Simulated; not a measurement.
# CdBr₂: electron bands

CdBr₂ in the trigonal space group R3̄m, with a = 3.913 Å and c = 18.347 Å. The plot shows bands computed with r²SCAN (a plane-wave cutoff of 500 eV and 9 × 9 × 9 k-points). Dots are the computed points. Zero is the top of the valence band.

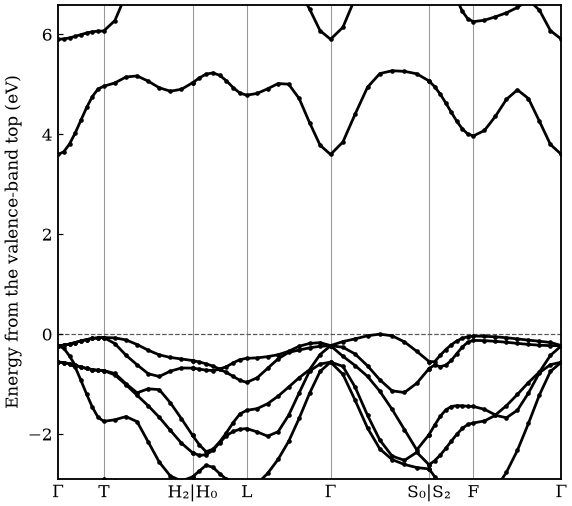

**Where on the path does the valence band peak?** Between S₀ and Γ (about 50 % of the way from S₀).

**Where is the bottom of the conduction band?** At Γ.

**Is the gap on this path direct, and how large is it?** Indirect, 3.59 eV; the smallest vertical gap is 3.82 eV.

The run leaves out spin–orbit coupling, which splits some of these bands by up to a few tenths of an eV.

Measured cost of the runs behind these results (r2SCAN, CdBr2, 3 atoms, k-mesh 9×9×9, cutoff 500 eV), all on 2 threads of Intel Xeon Platinum 8488C (Sapphire Rapids), shared host:

| run | dense mesh | wall time |
| --- | --- | --- |
| SCF | – | 6.3 s |
| SCF, dense-mesh levels and bands, from a saved state | 15×15×15 | 21 s |
